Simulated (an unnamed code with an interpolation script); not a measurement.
# What G₀W₀ does to the density of states of LiTaO₃

LiTaO₃ in the trigonal space group R3c; a = 5.154 Å and c = 13.783 Å. LDA levels and G₀W₀ quasiparticle levels, both computed with an electronic-structure code and interpolated to a dense mesh through Wannier functions; each level is drawn as a Gaussian (σ = 0.21 eV), and only the bands next to the gap are shown, the empty ones as far up as the interpolation can be trusted.

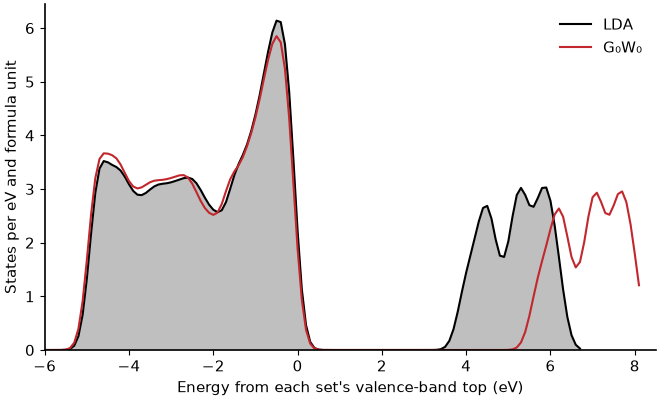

The quasiparticle correction widens the gap from 3.78 to 5.50 eV. The filled bands in the plot are 4.96 eV wide in LDA and 5.00 eV in G₀W₀. The run has no spin–orbit coupling, which matters for Ta. Basis and mesh are finite, so the G₀W₀ gap isn't fully converged. It also depends on the LDA levels that it starts from.

Measured cost of this study's runs, whether or not they are used above (LDA, LiTaO3, 10 atoms, k-mesh 4×4×4, cutoff 420 eV), all on 1 × NVIDIA H100 80GB HBM3 (shared by up to 6 runs) with 3 threads of AMD EPYC 7R13 (Zen 3), shared host:

| run | empty bands | screening cutoff | frequencies | wall time |
| --- | --- | --- | --- | --- |
| SCF and Wannier overlaps | – | – | – | 7 min |
| G0W0 | 440 | 150 eV | contour deformation | 3.4 min |
